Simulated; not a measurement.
Consider Ga2SeS (model structure).

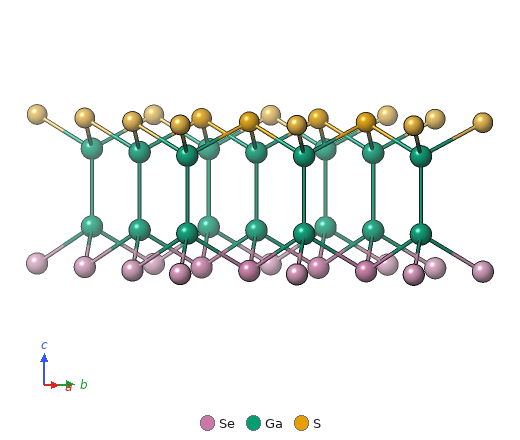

The structure (selenium pink, gallium teal, sulfur orange). 2×2×1 cells are drawn. Some periodic images of atoms are drawn too.

The cell holds 4 atoms: 1 Se, 2 Ga and 1 S. Its edges and angles: a = 3.722 Å, b = 3.722 Å, c = 33.025 Å, α = 90.0°, β = 90.0°, γ = 60.0°. The Se of the upper face replaced by S in a single layer of GaSe. Vacuum lies along c.

```xyz
4
Lattice="3.7216 0.0000 0.0000 1.8608 3.2230 0.0000 0.0000 0.0000 33.0250" Properties=species:S:1:pos:R:3
Se    3.7216    2.1487    7.9670
Ga    0.0000    0.0000    9.1799
Ga    0.0000    0.0000   11.6504
S     3.7216    2.1487   12.6915
```

Computed with an electronic-structure code: DFT, PBE, plane-wave PAW, default files, scalar-relativistic, independent-particle optical response without local fields. Settings: response mesh 15×15×1, line width 0.1 eV, scissors 0.5 eV, cutoff 420 eV, fixed occupations, geometry relaxed. Values taken over the cell's volume include its vacuum. Excitons and phonon-assisted transitions are missing, and so are local fields.

Q: What does the calculation give for the absorbance of the free sheet against photon energy?

Light drives vertical transitions, so the absorption sets in only above the least direct gap, 2.63 eV, apart from the broadening. The most distinct maxima of the absorbance of the free sheet, E ∥ x or y lie at 4.65, 5.15 and 6.90 eV, the highest at 4.65 eV. It passes 3 % of its top at 2.8 eV.

The absorbance of the free sheet, E ∥ x or y has structure finer than the step of the table below, so its rows give means over 1 eV, whole bins alone (the curve runs from 0 to 15 eV). Peaks (eV: height): 4.7: 29.8, 5.2: 29.3, 6.9: 21.3.

Table of absorbance of the free sheet, E ∥ x or y by photon energy; means over each step:

```tsv
photon energy (eV)	absorbance of the free sheet, E ∥ x or y (%)
2	0
3	1.02
4	8.79
5	26.0
6	19.7
7	18.1
8	14.8
9	9.41
10	7.53
11	6.37
12	4.65
13	3.68
14	2.62
```

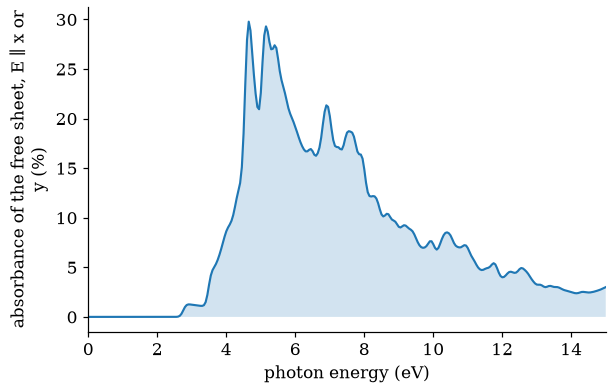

Absorbance of the free sheet, E ∥ x or y, plotted against photon energy.

The run (SCF and optical response, PBE, Ga2SeS, 4 atoms, k-mesh 8×8×1, cutoff 420 eV, dense mesh 15×15×1) took 28 s on 4 threads of AMD EPYC 9R45 (Zen 5), shared host.

[Logs are printed without paths, hosts, clocks, repeated set-up lines and the standing remarks that a program may print on its own settings, such as how far it seeks lower states.]

[Hosts, paths, dates, database ids (printed as entryN), source tags and the programs' standing remarks are cut or masked in the printed files.]
